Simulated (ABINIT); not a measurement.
# SBr3: positron calculation (part 1 of 2)

The run: positron calculation of SBr3 (4 atoms in the cell). Method and program: Kohn-Sham DFT of a periodic cell, LDA-Teter, JTH PAW LDA v2.0, no spin polarisation (ABINIT 10.8.3).

The structure derives from a Materials Project entry. The geometry was changed: volume scaled by 1.04.

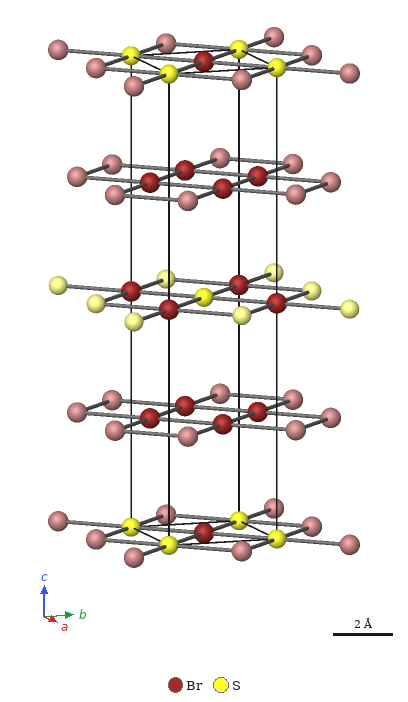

Figure 1. The structure (ball-and-stick view of the cell 2 times as large as that of the calculation, set on its symmetry axes, seen slightly off an axis; neighbours outside the cell are drawn fainter). An atom can appear more than once, as a periodic image.

## The input
```
# Datasets
ndtset 2

# Pseudopotentials
pp_dirpath "./"
pseudos "Br.LDA_PW-JTH.xml, S.LDA_PW-JTH.xml"

# Structure
structure "poscar:POSCAR"
natom 4
chkprim 0
chksymtnons 0
tolsym 1.0e-6

# Plane-wave basis
ecut 20.0
pawecutdg 40.0

# Exchange and correlation
ixc 1

# SCF cycle
nstep 80

# Output
iomode 3
prteig 0
prtebands 0
prtwf 0

# Dataset 1: electrons
kptopt1 1
ngkpt1 7 7 7
nshiftk1 1
shiftk1 0.0 0.0 0.0
nband1 18
occopt1 3
tsmear1 0.05 eV
tolvrs1 1.0e-10
prtden1 1

# Dataset 2: positron in the electrons' density
positron2 1
ixcpositron2 11
getden2 1
kptopt2 0
nkpt2 1
kpt2 0.0 0.0 0.0
nband2 1
occopt2 2
occ2 1.0
posocc2 1.0
toldfe2 1.0e-7
nline2 10
nnsclo2 2
optforces2 0
optstress2 0
prtden2 0
```

## File POSCAR
```
SBr3
1.0
   -1.9670682325      1.9670682325      8.2275027810
    1.9670682325     -1.9670682325      8.2275027810
    1.9670682325      1.9670682325     -8.2275027810
Br S
3 1
Direct
    0.5000000000      0.5000000000      0.0000000000  Br
    0.2500000000      0.7500000000      0.5000000000  Br
    0.7500000000      0.2500000000      0.5000000000  Br
    0.0000000000      0.0000000000      0.0000000000  S
```

Hardware: 1 thread of Intel Xeon (Sapphire Rapids), 64 GiB of memory available, shared host.

Launch command:
```bash
abinit run.abi > log 2>&1
```

## Output
```
.Version 10.8.3 of ABINIT
 DATASET    1 : space group I4/m m m (#139); Bravais tI (body-center tetrag.)
================================================================================
 Values of the parameters that define the memory need for DATASET  1.
     intxc =       0    ionmov =       0      iscf =      17    lmnmax =       8
     lnmax =       4     mgfft =      72  mpssoang =       2    mqgrid =    3001
     natom =       4  nloc_mem =       2    nspden =       1   nspinor =       1
    nsppol =       1      nsym =      16    n1xccc =       1    ntypat =       2
    occopt =       3   xclevel =       1
       mpw =        3715          nfft =      373248          nkpt =          40
 PAW method is used; the additional fine FFT grid is defined by:
   mgfftf=        96    nfftf =    884736
================================================================================
================================================================================

 DATASET    2 : space group I4/m m m (#139); Bravais tI (body-center tetrag.)
================================================================================
 Values of the parameters that define the memory need for DATASET  2.
     intxc =       0    ionmov =       0      iscf =      17    lmnmax =       8
     lnmax =       4     mgfft =      72  mpssoang =       2    mqgrid =    3001
     natom =       4  nloc_mem =       2    nspden =       1   nspinor =       1
    nsppol =       1      nsym =      16    n1xccc =       1    ntypat =       2
    occopt =       2   xclevel =       1
       mpw =        1872          nfft =      373248          nkpt =           1
 PAW method is used; the additional fine FFT grid is defined by:
   mgfftf=        96    nfftf =    884736
================================================================================
================================================================================

--------------------------------------------------------------------------------
------------- Echo of variables that govern the present computation ------------
--------------------------------------------------------------------------------
 -outvars: echo values of preprocessed input variables --------
            acell      1.0000000000E+00  1.0000000000E+00  1.0000000000E+00 Bohr
              amu      7.99040000E+01  3.20660000E+01
          chkprim           0
      chksymtnons           0
             ecut      2.00000000E+01 Hartree
           getden1          0
           getden2          1
      ixcpositron1          1
      ixcpositron2         11
           jdtset        1    2
           kptopt1          1
           kptopt2          0
         kptrlatt        7    0    0      0    7    0      0    0    7
          kptrlen1     5.20410832E+01
          kptrlen2     3.00000000E+01
            natom           4
            nband1         18
            nband2          1
           ndtset           2
            ngfft          72      72      72
          ngfftdg          96      96      96
             nkpt1         40
             nkpt2          1
            nline1          4
            nline2         10
           nnsclo1          0
           nnsclo2          2
            nstep          80
             nsym          16
           ntypat           2
           occopt1          3
           occopt2          2
        optforces1          2
        optforces2          0
        optstress1          1
        optstress2          0
        pawecutdg      4.00000000E+01 Hartree
         positron1          0
         positron2          1
           prtden1          1
           prtden2          0
        prtebands           0
           prteig           0
            prtwf           0
            rprim     -3.7172202304E+00  3.7172202304E+00  1.5547726956E+01
                       3.7172202304E+00 -3.7172202304E+00  1.5547726956E+01
                       3.7172202304E+00  3.7172202304E+00 -1.5547726956E+01
           shiftk1     0.00000000E+00  0.00000000E+00  0.00000000E+00
           shiftk2     5.00000000E-01  5.00000000E-01  5.00000000E-01
          spgroup         139
           toldfe1     0.00000000E+00 Hartree
           toldfe2     1.00000000E-07 Hartree
           tolsym      1.00000000E-06
           tolvrs1     1.00000000E-10
           tolvrs2     0.00000000E+00
           tsmear1     1.83746611E-03 Hartree
           tsmear2     1.00000000E-02 Hartree
            typat      1  1  1  2
           useylm           1
           xangst     -2.7914995769E-17 -2.7914995769E-17  8.2275027810E+00
                       1.9670682325E+00 -2.2669516679E-16  4.1137513905E+00
                       0.0000000000E+00  1.9670682325E+00  4.1137513905E+00
                       0.0000000000E+00  0.0000000000E+00  0.0000000000E+00
            xcart     -5.2751696810E-17 -5.2751696810E-17  1.5547726956E+01
                       3.7172202304E+00 -4.2839177929E-16  7.7738634781E+00
                       0.0000000000E+00  3.7172202304E+00  7.7738634781E+00
                       0.0000000000E+00  0.0000000000E+00  0.0000000000E+00
             xred      5.0000000000E-01  5.0000000000E-01 -1.4191168007E-17
                       2.5000000000E-01  7.5000000000E-01  5.0000000000E-01
                       7.5000000000E-01  2.5000000000E-01  5.0000000000E-01
                       0.0000000000E+00  0.0000000000E+00  0.0000000000E+00
            znucl       35.00000   16.00000

================================================================================

 chkinp: Checking input parameters for consistency, jdtset=   1.

 chkinp: Checking input parameters for consistency, jdtset=   2.

================================================================================
== DATASET  1 ==================================================================

--- !DatasetInfo
iteration_state: {dtset: 1, }
dimensions: {natom: 4, nkpt: 40, mband: 18, nsppol: 1, nspinor: 1, nspden: 1, mpw: 3715, }
cutoff_energies: {ecut:  20.0, pawecutdg:  40.0, }
electrons: {nelect:   2.70000000E+01, charge:   0.00000000E+00, occopt:   3.00000000E+00, tsmear:   1.83746611E-03, }
meta: {optdriver: 0, ionmov: 0, optcell: 0, iscf: 17, paral_kgb: 0, }
...

 Exchange-correlation functional for the present dataset will be:
  LDA: new Teter (4/93) with spin-polarized option - ixc=1
  S. Goedecker, M. Teter, J. Huetter, PRB 54, 1703 (1996)

 Real(R)+Recip(G) space primitive vectors, cartesian coordinates (Bohr,Bohr^-1):
 R(1)= -3.7172202  3.7172202 15.5477270  G(1)=  0.0000000  0.1345091  0.0321590
 R(2)=  3.7172202 -3.7172202 15.5477270  G(2)=  0.1345091  0.0000000  0.0321590
 R(3)=  3.7172202  3.7172202-15.5477270  G(3)=  0.1345091  0.1345091  0.0000000
 Unit cell volume ucvol=  8.5933694E+02 bohr^3
 Angles (23,13,12)=  1.53819171E+02  1.53819171E+02  3.73624888E+01 degrees

 Coarse grid specifications (used for wave-functions):

 getcut: wavevector=  0.0000  0.0000  0.0000  ngfft=  72  72  72
         ecut(hartree)=     20.000   => boxcut(ratio)=   2.17997

 Fine grid specifications (used for densities):

 getcut: wavevector=  0.0000  0.0000  0.0000  ngfft=  96  96  96
         ecut(hartree)=     40.000   => boxcut(ratio)=   2.05452

--- Pseudopotential description ------------------------------------------------
- pspini: atom type   1  psp file is ./Br.LDA_PW-JTH.xml
 Pseudopotential format is: paw10
 basis_size (lnmax)=  4 (lmn_size=  8), orbitals=   0   0   1   1
 Spheres core radius: rc_sph= 2.20918964
 Shapefunction is BESSEL type: shapef(r,l)=aa(1,l)*jl(q(1,l)*r)+aa(2,l)*jl(q(2,l)*r)
 Radius for shape functions =  2.00422552
 Compensation charge density is not taken into account in XC energy/potential

- pspini: atom type   2  psp file is ./S.LDA_PW-JTH.xml
 Pseudopotential format is: paw10
 basis_size (lnmax)=  4 (lmn_size=  8), orbitals=   0   0   1   1
 Spheres core radius: rc_sph= 1.90380259
 Shapefunction is SIN type: shapef(r)=[sin(pi*r/rshp)/(pi*r/rshp)]**2
 Radius for shape functions =  1.40128485
 Compensation charge density is not taken into account in XC energy/potential

   2.46244214E+03                                ecore*ucvol(ha*bohr**3)
--------------------------------------------------------------------------------

================================================================================

--- !BeginCycle
iteration_state: {dtset: 1, }
solver: {iscf: 17, nstep: 80, nline: 4, wfoptalg: 10, }
tolerances: {tolvrs: 1.00E-10, }
...

     iter   Etot(hartree)      deltaE(h)  residm     nres2
 ETOT  1  -51.378465706562    -5.138E+01 3.542E-02 1.730E+01
 ETOT  2  -51.408636613246    -3.017E-02 3.175E-03 5.639E+00
 ETOT  3  -51.405424311263     3.212E-03 2.630E-03 1.428E+00
 ETOT  4  -51.404207537309     1.217E-03 1.021E-03 3.886E-02
 ETOT  5  -51.404214031657    -6.494E-06 3.574E-04 1.567E-02
 ETOT  6  -51.404204456150     9.576E-06 2.970E-04 2.500E-03
 ETOT  7  -51.404203898133     5.580E-07 1.667E-04 6.579E-04
 ETOT  8  -51.404203976869    -7.874E-08 6.890E-05 2.290E-05
 ETOT  9  -51.404203930612     4.626E-08 8.780E-05 1.147E-05
 ETOT 10  -51.404203901263     2.935E-08 3.326E-05 5.576E-06
 ETOT 11  -51.404203889184     1.208E-08 6.018E-05 7.191E-07
 ETOT 12  -51.404203888597     5.870E-10 1.906E-05 3.990E-08
 ETOT 13  -51.404203888606    -8.676E-12 3.334E-05 2.046E-09
 ETOT 14  -51.404203888610    -4.512E-12 9.378E-06 3.709E-10
 ETOT 15  -51.404203888612    -1.826E-12 1.641E-05 4.747E-11

 At SCF step   15       nres2   =  4.75E-11 < tolvrs=  1.00E-10 =>converged.

 Cartesian components of stress tensor (hartree/bohr^3)
  sigma(1 1)=  1.87551816E-04  sigma(3 2)=  0.00000000E+00
  sigma(2 2)=  1.87551816E-04  sigma(3 1)=  0.00000000E+00
  sigma(3 3)=  3.82930542E-05  sigma(2 1)=  0.00000000E+00

--- !ResultsGS
iteration_state: {dtset: 1, }
comment   : Summary of ground state results
lattice_vectors:
- [ -3.7172202,   3.7172202,  15.5477270, ]
- [  3.7172202,  -3.7172202,  15.5477270, ]
- [  3.7172202,   3.7172202, -15.5477270, ]
lattice_lengths: [  16.41241,   16.41241,   16.41241, ]
lattice_angles: [153.819, 153.819,  37.362, ] # degrees, (23, 13, 12)
lattice_volume:   8.5933694E+02
convergence: {deltae: -1.826E-12, res2:  4.747E-11, residm:  1.641E-05, diffor: null, }
etotal    :  -5.14042039E+01
entropy   :   0.00000000E+00
fermie    :  -2.76577146E-02
cartesian_stress_tensor: # hartree/bohr^3
- [  1.87551816E-04,   0.00000000E+00,   0.00000000E+00, ]
- [  0.00000000E+00,   1.87551816E-04,   0.00000000E+00, ]
- [  0.00000000E+00,   0.00000000E+00,   3.82930542E-05, ]
pressure_GPa:  -4.0542E+00
xred      :
- [  5.0000E-01,   5.0000E-01,  -1.4191E-17, Br]
- [  2.5000E-01,   7.5000E-01,   5.0000E-01, Br]
- [  7.5000E-01,   2.5000E-01,   5.0000E-01, Br]
- [  0.0000E+00,   0.0000E+00,   0.0000E+00,  S]
cartesian_forces: # hartree/bohr
- [ -3.71381435E-31,  -7.95817361E-32,  -3.17112635E-32, ]
- [  5.83599398E-31,   5.57072153E-31,   4.43957688E-32, ]
- [  1.59163472E-31,  -3.97908681E-31,   1.90267581E-32, ]
- [ -3.71381435E-31,  -7.95817361E-32,  -3.17112635E-32, ]
force_length_stats: {min:   3.81133871E-31, max:   8.08015238E-31, mean:   4.99816475E-31, }
...

 Integrated electronic density in atomic spheres:
 ------------------------------------------------
 Atom  Sphere_radius  Integrated_density
    1        2.20919          4.73793769
    2        2.20919          4.79059451
    3        2.20919          4.79059451
    4        1.90380          3.35472039

================================================================================

 ----iterations are completed or convergence reached----
```

Cost: the ABINIT run behind this (4 atoms in its input) took 6.1 min on one thread of Intel Xeon Platinum 8488C (Sapphire Rapids). The machine was shared with other jobs, which can slow a run.
